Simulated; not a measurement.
**Al₂H (quartet): from Hartree-Fock to the top rungs at distance Al1–H3 = 2.539 Å, 6-31G**

How much of the correlation energy of Al₂H (quartet) does each wave-function method recover here?

Program: an electronic-structure code, Gaussian basis. Level of theory: 6-31G, core rule «outside noble gas», up to 10 orbitals frozen. These are calculated values, not measurements.

Plan: UHF; CCSD(T) on ROHF; CCSD(T) on UHF; BCCD(T) on ROHF; CISD; CCSDT(Q) on ROHF; CCSDT(Q) on UHF; CISDTQ; CCSDTQ on ROHF; CCSDTQ on UHF; CASSCF and MRCISD+Q, 5 electrons in 5 orbitals; CASSCF and NEVPT2, 5 electrons in 5 orbitals; CASSCF and MRCISD+Q, 7 electrons in 9 orbitals; CASSCF and MRCISD+Q(relaxed), 7 electrons in 9 orbitals; CASSCF and NEVPT2, 7 electrons in 9 orbitals; Full CI.

19 further runs of the same task are left out: 17 that didn't finish, 2 set aside as unsound or not needed.

### 1 The geometry

The geometry derives from a PBE0/def2-TZVP stationary point (not a proven minimum). One bond is set to the value named and the two fragments are kept rigid.

3 atoms, charge 0, spin multiplicity 4.

Atoms are counted from 1 here; the program's logs count them from 0.

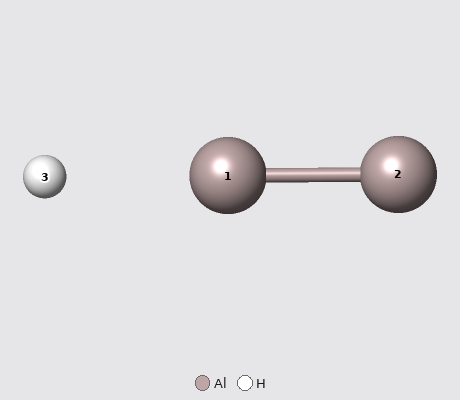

The structure; aluminium light grey, hydrogen white; atoms are numbered from 1 in the order of the file.

In the tables R marks a restricted open-shell determinant and U an unrestricted one; 'pair' is the active space of 5 electrons in 5 orbitals; 'valence' is the active space of 7 electrons in 9 orbitals; energies count from the table's Hartree-Fock row.

### 2 UHF

in.yaml

```yaml
crystal:
  periodic: [false, false, false]
  atoms:
    - {symbol: Al, position_ang: [0.000000, 0.000000, -0.059528]}
    - {symbol: Al, position_ang: [0.000000, 0.000000, -2.419944]}
    - {symbol: H, position_ang: [0.000000, 0.000000, 2.479472]}
basis:
  gaussian: {orbitals: 6-31G}
magnetization: {spin_polarized: true, initial_magnetization: 3}
hamiltonian: {xc: hf}
output: {orbitals: {seedname: orbitals}}
```

Launch:

```bash
dft run in.yaml --threads 1 --pin off --events-out ev --progress --plain --max-ram 2393MiB
```

The program printed:

```text
Functional definition: HF
  name "HF"
  cite "Fock, Z. Phys. 61, 126 (1930) doi:10.1007/BF01340294"
  parent pbe
  exchange = exact_x
  correlation = 0
308 factors; integrals over basis functions are off by at most 1.1e-4 eV
mean field evaluation 1: about -13175.4192 eV, gradient 4.5e0 eV
mean field evaluation 2: about -13175.4322 eV, gradient 4.5e0 eV
mean field evaluation 4: about -13176.1033 eV, gradient 1.8e0 eV
mean field evaluation 8: about -13176.3870 eV, gradient 1.7e-1 eV
mean field evaluation 16: about -13175.8294 eV, gradient 2.7e0 eV
mean field evaluation 32: about -13175.0049 eV, gradient 3.3e0 eV
mean field evaluation 64: about -13176.1204 eV, gradient 1.1e-2 eV
mean field evaluation 96: about -13175.9837 eV, gradient 2.1e0 eV
mean field -13176.39149666 eV, -484.2234562232 hartree, gradient 1.9e-5 eV, S^2 4.155366; 5 other end points of the search recorded, 0 dependent functions left out
reference -13176.39149666 eV, -484.2234562232 hartree; 15, 12 occupied and 13, 16 virtual orbitals, 308 factors
Total energy: -13176.39149666 eV, -484.2234562232 hartree
```

Run time: 2.4 s. Hardware: 1 thread of Intel Xeon at 2.50GHz, shared host.

From the report: ⟨S²⟩ of the determinant 4.155 (pure quartet: 3.75).

### 3 CCSD(T) on ROHF

Edit in.yaml of step 2 so:

```diff
@@ -8,4 +8,4 @@
   gaussian: {orbitals: 6-31G}
-magnetization: {spin_polarized: true, initial_magnetization: 3}
-hamiltonian: {xc: hf}
-output: {orbitals: {seedname: orbitals}}
+magnetization: {spin_polarized: false, initial_magnetization: 3}
+correlation: {method: ccsd_t, electrons: outside_noble_gas}
+output: {forces: true}
```

Launched as before.

The program printed, shortened:

```text
Functional definition: HF
  name "HF"
  cite "Fock, Z. Phys. 61, 126 (1930) doi:10.1007/BF01340294"
  parent pbe
[...]
308 factors; integrals over basis functions are off by at most 1.1e-4 eV
[...]
mean field -13175.80666759 eV, -484.2019641515 hartree, gradient 4.4e-6 eV, S^2 3.750000; 24 other end points of the search recorded, 0 dependent functions left out
[...]
determinant -13175.80666759 eV, -484.2019641515 hartree, with singles and doubles -13178.40329814 eV, -484.2973885640 hartree
determinant -13175.80229078 eV, -484.2018033065 hartree, with singles and doubles -13178.42740970 eV, -484.2982746477 hartree
determinant -13175.49605698 eV, -484.1905494221 hartree, with singles and doubles -13178.45935332 eV, -484.2994485538 hartree
determinant -13175.36559612 eV, -484.1857550738 hartree, with singles and doubles -13177.36638604 eV, -484.2592827473 hartree
[...]
10 core orbitals not correlated: weight in the atoms' cores, before any rotation towards them, 1.000 or more for the frozen orbitals, at most 0.000 for the correlated occupied ones
reference -13175.49605698 eV, -484.1905494221 hartree; 5, 2 occupied and 13, 16 virtual orbitals, 308 factors
second order -1.95812485 eV of doubles, -0.22531501 eV of singles
cycle   1  -2.61203714 eV  change   -4.2e-1 eV  update   1.0e-1
[...]
cycle  18  -2.96787764 eV  change    7.5e-7 eV  update   6.6e-7
perturbative correction -0.12900760 eV, -0.0047409420 hartree
WARN: these amplitudes may be one of several solutions (largest doubles amplitude 0.19, level shift 0.02 eV)
[...]
Total energy: -13178.59294222 eV, -484.3043578555 hartree
Atom 0 at     0.000000     0.000000    -0.059528 Å, force     0.000000    -0.000000     2.541428 eV/Å
Atom 1 at     0.000000     0.000000    -2.419944 Å, force    -0.000000    -0.000000    -1.269306 eV/Å
Atom 2 at     0.000000     0.000000     2.479472 Å, force     0.000000     0.000000    -1.272123 eV/Å
Dipole moment:    -0.000000     0.000000    -0.219002 e Å
```

It took 18 s on 1 thread of Intel Xeon at 2.50GHz, shared host.

From the report: correlation -3.0969 eV; T1 0.054; largest double amplitude 0.19. The report flags that the cluster equations may have other roots.

### 4 CCSD(T) on UHF

Edit in.yaml of step 3 so:

```diff
@@ -8,3 +8,3 @@
   gaussian: {orbitals: 6-31G}
-magnetization: {spin_polarized: false, initial_magnetization: 3}
+magnetization: {spin_polarized: true, initial_magnetization: 3}
 correlation: {method: ccsd_t, electrons: outside_noble_gas}
```

Same command.

The program printed, shortened:

```text
Functional definition: HF
  name "HF"
  cite "Fock, Z. Phys. 61, 126 (1930) doi:10.1007/BF01340294"
  parent pbe
[...]
308 factors; integrals over basis functions are off by at most 1.1e-4 eV
[...]
mean field -13176.39149666 eV, -484.2234562232 hartree, gradient 2.8e-6 eV, S^2 4.155365; 18 other end points of the search recorded, 0 dependent functions left out
determinant -13176.39149666 eV, -484.2234562232 hartree, with singles and doubles -13178.45426064 eV, -484.2992614015 hartree
determinant -13176.12038602 eV, -484.2134930909 hartree, with singles and doubles -13178.23000636 eV, -484.2910202085 hartree
determinant -13175.41311276 eV, -484.1875012782 hartree, with singles and doubles -13177.36943082 eV, -484.2593946407 hartree
determinant -13174.35018052 eV, -484.1484392387 hartree, with singles and doubles -13176.10024728 eV, -484.2127530060 hartree
[...]
10 core orbitals not correlated: weight in the atoms' cores, before any rotation towards them, 1.000 or more for the frozen orbitals, at most 0.000 for the correlated occupied ones
reference -13176.39149666 eV, -484.2234562232 hartree; 5, 2 occupied and 13, 16 virtual orbitals, 308 factors
second order -1.20956966 eV of doubles, -0.00000000 eV of singles
cycle   1  -2.09514380 eV  change    3.4e-6 eV  update   4.3e-6
[...]
cycle   7  -2.09512884 eV  change    6.4e-7 eV  update   3.0e-7
perturbative correction -0.09381651 eV, -0.0034476932 hartree
[...]
Total energy: -13178.58044201 eV, -484.3038984814 hartree
Atom 0 at     0.000000     0.000000    -0.059528 Å, force    -0.000000    -0.000000     2.533291 eV/Å
Atom 1 at     0.000000     0.000000    -2.419944 Å, force    -0.000000    -0.000000    -1.273889 eV/Å
Atom 2 at     0.000000     0.000000     2.479472 Å, force    -0.000000    -0.000000    -1.259403 eV/Å
Dipole moment:    -0.000000    -0.000000    -0.217897 e Å
```

Wall time 17 s (1 thread of Intel Xeon at 2.50GHz, shared host).

From the report: ⟨S²⟩ of the determinant 4.155 (pure quartet: 3.75); correlation -2.1889 eV; T1 0.073; largest double amplitude 0.16.

### 5 BCCD(T) on ROHF

Edit in.yaml of step 4 so:

```diff
@@ -8,4 +8,3 @@
   gaussian: {orbitals: 6-31G}
-magnetization: {spin_polarized: true, initial_magnetization: 3}
-correlation: {method: ccsd_t, electrons: outside_noble_gas}
-output: {forces: true}
+magnetization: {spin_polarized: false, initial_magnetization: 3}
+correlation: {method: bccd_t, electrons: outside_noble_gas}
```

Same command.

The program printed, shortened:

```text
Functional definition: HF
  name "HF"
  cite "Fock, Z. Phys. 61, 126 (1930) doi:10.1007/BF01340294"
  parent pbe
[...]
308 factors; integrals over basis functions are off by at most 1.1e-4 eV
[...]
mean field -13175.80666759 eV, -484.2019641515 hartree, gradient 4.4e-6 eV, S^2 3.750000; 24 other end points of the search recorded, 0 dependent functions left out
[...]
determinant -13175.80666759 eV, -484.2019641515 hartree, with singles and doubles -13178.40329814 eV, -484.2973885640 hartree
determinant -13175.80229078 eV, -484.2018033065 hartree, with singles and doubles -13178.42740970 eV, -484.2982746477 hartree
determinant -13175.49605698 eV, -484.1905494221 hartree, with singles and doubles -13178.45935332 eV, -484.2994485538 hartree
determinant -13175.36559612 eV, -484.1857550738 hartree, with singles and doubles -13177.36638604 eV, -484.2592827473 hartree
[...]
determinant -13175.80666759 eV, -484.2019641515 hartree, with singles and doubles -13178.45944867 eV, -484.2994520582 hartree
determinant -13175.80229078 eV, -484.2018033065 hartree, with singles and doubles -13178.44066119 eV, -484.2987616307 hartree
determinant -13175.49605698 eV, -484.1905494221 hartree, with singles and doubles -13178.46393605 eV, -484.2996169662 hartree
10 core orbitals not correlated: weight in the atoms' cores, before any rotation towards them, 1.000 or more for the frozen orbitals, at most 0.000 for the correlated occupied ones
reference -13175.49605698 eV, -484.1905494221 hartree; 5, 2 occupied and 13, 16 virtual orbitals, 308 factors
second order -1.95812485 eV of doubles, -0.22531501 eV of singles
cycle   1  -2.98936369 eV  change   -2.1e-2 eV  update   1.7e-2
[...]
cycle  15  -2.97428765 eV  change   -1.7e-6 eV  update   6.6e-6
perturbative correction -0.11440642 eV, -0.0042043584 hartree
WARN: these amplitudes may be one of several solutions (largest doubles amplitude 0.17, level shift 0.02 eV)
Total energy: -13178.58475105 eV, -484.3040568355 hartree
```

Wall time 22 s (1 thread of Intel Xeon at 2.50GHz, shared host).

From the report: correlation -3.0887 eV; largest double amplitude 0.17. The report flags that the cluster equations may have other roots.

### 6 CISD

Edit in.yaml of step 5 so:

```diff
@@ -9,2 +9,2 @@
 magnetization: {spin_polarized: false, initial_magnetization: 3}
-correlation: {method: bccd_t, electrons: outside_noble_gas}
+correlation: {active_space: {ras: {orbitals: [2, 3, 13], electrons: 7, max_holes: 2, max_particles: 2}, fixed_orbitals: true}}
```

Launched as before.

The program printed, shortened:

```text
Functional definition: HF
  name "HF"
  cite "Fock, Z. Phys. 61, 126 (1930) doi:10.1007/BF01340294"
  parent pbe
[...]
308 factors; integrals over basis functions are off by at most 1.1e-4 eV
[...]
mean field -13175.80666759 eV, -484.2019641515 hartree, gradient 4.4e-6 eV, S^2 3.750000; 16 other end points of the search recorded, 0 dependent functions left out
reference -13175.80666759 eV, -484.2019641515 hartree; 15, 12 occupied and 13, 16 virtual orbitals, 308 factors
state -13178.32740599 eV, -484.2945995791 hartree
Total energy: -13178.32740599 eV, -484.2945995791 hartree
```

Wall time 7.6 s (1 thread of Intel Xeon at 2.50GHz, shared host).

From the report: 2,664 determinants.

### 7 CCSDT(Q) on ROHF

Edit in.yaml of step 6 so:

```diff
@@ -9,2 +9,2 @@
 magnetization: {spin_polarized: false, initial_magnetization: 3}
-correlation: {active_space: {ras: {orbitals: [2, 3, 13], electrons: 7, max_holes: 2, max_particles: 2}, fixed_orbitals: true}}
+correlation: {method: ccsdt_q, electrons: outside_noble_gas}
```

Launched as before.

The program printed, shortened:

```text
Functional definition: HF
  name "HF"
  cite "Fock, Z. Phys. 61, 126 (1930) doi:10.1007/BF01340294"
  parent pbe
[...]
540 factors; integrals over basis functions are off by at most 6.8e-8 eV
[...]
mean field -13175.80676704 eV, -484.2019678062 hartree, gradient 4.8e-6 eV, S^2 3.750000; 25 other end points of the search recorded, 0 dependent functions left out
[...]
determinant -13175.80676704 eV, -484.2019678062 hartree, with singles and doubles -13178.40337100 eV, -484.2973912415 hartree
determinant -13175.80238157 eV, -484.2018066430 hartree, with singles and doubles -13178.42747267 eV, -484.2982769618 hartree
determinant -13175.49614921 eV, -484.1905528115 hartree, with singles and doubles -13178.45942057 eV, -484.2994510253 hartree
determinant -13175.36566751 eV, -484.1857576972 hartree, with singles and doubles -13177.36646898 eV, -484.2592857951 hartree
[...]
determinant -13175.80676704 eV, -484.2019678062 hartree, with singles and doubles -13178.45951925 eV, -484.2994546517 hartree
determinant -13175.80238157 eV, -484.2018066430 hartree, with singles and doubles -13178.44072511 eV, -484.2987639800 hartree
determinant -13175.49614921 eV, -484.1905528115 hartree, with singles and doubles -13178.46400426 eV, -484.2996194727 hartree
10 core orbitals not correlated: weight in the atoms' cores, before any rotation towards them, 1.000 or more for the frozen orbitals, at most 0.000 for the correlated occupied ones
reference -13175.49614921 eV, -484.1905528115 hartree; 5, 2 occupied and 13, 16 virtual orbitals, 540 factors
second order -1.95812738 eV of doubles, -0.22531212 eV of singles
cycle   1  -2.61202361 eV  change   -4.2e-1 eV  update   1.1e-1
[...]
cycle  25  -3.13947243 eV  change   -3.2e-7 eV  update   1.7e-7
perturbative correction -0.01313533 eV, -0.0004827146 hartree
WARN: these amplitudes may be one of several solutions (largest doubles amplitude 0.22, level shift 0.02 eV)
Total energy: -13178.64875698 eV, -484.3064090099 hartree
```

Wall time 34 s (1 thread of Intel Xeon at 2.50GHz, shared host).

From the report: correlation -3.1526 eV; T1 0.050; largest double amplitude 0.22. The report flags that the cluster equations may have other roots.

### 8 CCSDT(Q) on UHF

Edit in.yaml of step 7 so:

```diff
@@ -8,3 +8,3 @@
   gaussian: {orbitals: 6-31G}
-magnetization: {spin_polarized: false, initial_magnetization: 3}
+magnetization: {spin_polarized: true, initial_magnetization: 3}
 correlation: {method: ccsdt_q, electrons: outside_noble_gas}
```

Launched as before.

The program printed, shortened:

```text
Functional definition: HF
  name "HF"
  cite "Fock, Z. Phys. 61, 126 (1930) doi:10.1007/BF01340294"
  parent pbe
[...]
540 factors; integrals over basis functions are off by at most 6.8e-8 eV
[...]
mean field -13176.39158274 eV, -484.2234593868 hartree, gradient 3.1e-6 eV, S^2 4.155365; 18 other end points of the search recorded, 0 dependent functions left out
determinant -13176.39158274 eV, -484.2234593868 hartree, with singles and doubles -13178.45433033 eV, -484.2992639626 hartree
determinant -13176.12048732 eV, -484.2134968138 hartree, with singles and doubles -13178.23006037 eV, -484.2910221933 hartree
determinant -13175.41319145 eV, -484.1875041699 hartree, with singles and doubles -13177.36951420 eV, -484.2593977051 hartree
determinant -13174.35025819 eV, -484.1484420930 hartree, with singles and doubles -13176.10027530 eV, -484.2127540358 hartree
[...]
determinant -13176.12048732 eV, -484.2134968138 hartree, with singles and doubles -13178.34606495 eV, -484.2952852830 hartree
determinant -13175.83349208 eV, -484.2029499332 hartree, with singles and doubles -13178.41178161 eV, -484.2977003260 hartree
determinant -13175.83349208 eV, -484.2029499332 hartree, with singles and doubles -13178.43133049 eV, -484.2984187341 hartree
10 core orbitals not correlated: weight in the atoms' cores, before any rotation towards them, 1.000 or more for the frozen orbitals, at most 0.000 for the correlated occupied ones
reference -13176.39158274 eV, -484.2234593868 hartree; 5, 2 occupied and 13, 16 virtual orbitals, 540 factors
second order -1.20956871 eV of doubles, -0.00000000 eV of singles
cycle   1  -1.56226909 eV  change   -3.5e-1 eV  update   9.3e-2
[...]
cycle  28  -2.24585990 eV  change    3.2e-7 eV  update   2.7e-7
perturbative correction -0.01130167 eV, -0.0004153288 hartree
Total energy: -13178.64874432 eV, -484.3064085447 hartree
```

It took 25 s on 1 thread of Intel Xeon at 2.50GHz, shared host.

From the report: ⟨S²⟩ of the determinant 4.155 (pure quartet: 3.75); correlation -2.2572 eV; T1 0.082; largest double amplitude 0.18.

### 9 CISDTQ

Edit in.yaml of step 8 so:

```diff
@@ -8,3 +8,3 @@
   gaussian: {orbitals: 6-31G}
-magnetization: {spin_polarized: true, initial_magnetization: 3}
-correlation: {method: ccsdt_q, electrons: outside_noble_gas}
+magnetization: {spin_polarized: false, initial_magnetization: 3}
+correlation: {active_space: {ras: {orbitals: [2, 3, 13], electrons: 7, max_holes: 4, max_particles: 4}, fixed_orbitals: true}}
```

The command is unchanged.

The program printed, shortened:

```text
Functional definition: HF
  name "HF"
  cite "Fock, Z. Phys. 61, 126 (1930) doi:10.1007/BF01340294"
  parent pbe
[...]
308 factors; integrals over basis functions are off by at most 1.1e-4 eV
[...]
mean field -13175.80666759 eV, -484.2019641515 hartree, gradient 4.4e-6 eV, S^2 3.750000; 16 other end points of the search recorded, 0 dependent functions left out
reference -13175.80666759 eV, -484.2019641515 hartree; 15, 12 occupied and 13, 16 virtual orbitals, 308 factors
state -13178.64980095 eV, -484.3064473752 hartree
Total energy: -13178.64980095 eV, -484.3064473752 hartree
```

Run time: 28 s. Hardware: 1 thread of Intel Xeon at 2.50GHz, shared host.

From the report: 95,829 determinants.

### 10 CCSDTQ on ROHF

Edit in.yaml of step 9 so:

```diff
@@ -9,2 +9,2 @@
 magnetization: {spin_polarized: false, initial_magnetization: 3}
-correlation: {active_space: {ras: {orbitals: [2, 3, 13], electrons: 7, max_holes: 4, max_particles: 4}, fixed_orbitals: true}}
+correlation: {method: ccsdtq, electrons: outside_noble_gas}
```

Same command.

The program printed, shortened:

```text
Functional definition: HF
  name "HF"
  cite "Fock, Z. Phys. 61, 126 (1930) doi:10.1007/BF01340294"
  parent pbe
[...]
540 factors; integrals over basis functions are off by at most 6.8e-8 eV
[...]
mean field -13175.80676704 eV, -484.2019678062 hartree, gradient 4.8e-6 eV, S^2 3.750000; 25 other end points of the search recorded, 0 dependent functions left out
[...]
determinant -13175.80676704 eV, -484.2019678062 hartree, with singles and doubles -13178.40337100 eV, -484.2973912415 hartree
determinant -13175.80238157 eV, -484.2018066430 hartree, with singles and doubles -13178.42747267 eV, -484.2982769618 hartree
determinant -13175.49614921 eV, -484.1905528115 hartree, with singles and doubles -13178.45942057 eV, -484.2994510253 hartree
determinant -13175.36566751 eV, -484.1857576972 hartree, with singles and doubles -13177.36646898 eV, -484.2592857951 hartree
[...]
determinant -13175.80676704 eV, -484.2019678062 hartree, with singles and doubles -13178.45951925 eV, -484.2994546517 hartree
determinant -13175.80238157 eV, -484.2018066430 hartree, with singles and doubles -13178.44072511 eV, -484.2987639800 hartree
determinant -13175.49614921 eV, -484.1905528115 hartree, with singles and doubles -13178.46400426 eV, -484.2996194727 hartree
10 core orbitals not correlated: weight in the atoms' cores, before any rotation towards them, 1.000 or more for the frozen orbitals, at most 0.000 for the correlated occupied ones
reference -13175.49614921 eV, -484.1905528115 hartree; 5, 2 occupied and 13, 16 virtual orbitals, 540 factors
second order -1.95812738 eV of doubles, -0.22531212 eV of singles
cycle   1  -2.61202361 eV  change   -4.2e-1 eV  update   1.1e-1
[...]
cycle  24  -3.15665274 eV  change   -2.6e-7 eV  update   4.9e-7
WARN: these amplitudes may be one of several solutions (largest doubles amplitude 0.22, level shift 0.02 eV)
Total energy: -13178.65280195 eV, -484.3065576600 hartree
```

Run time: 78 s. Hardware: 1 thread of Intel Xeon at 2.50GHz, shared host.

From the report: correlation -3.1567 eV; T1 0.050; largest double amplitude 0.22. The report flags that the cluster equations may have other roots.

(Continued in part 2 of 2.)
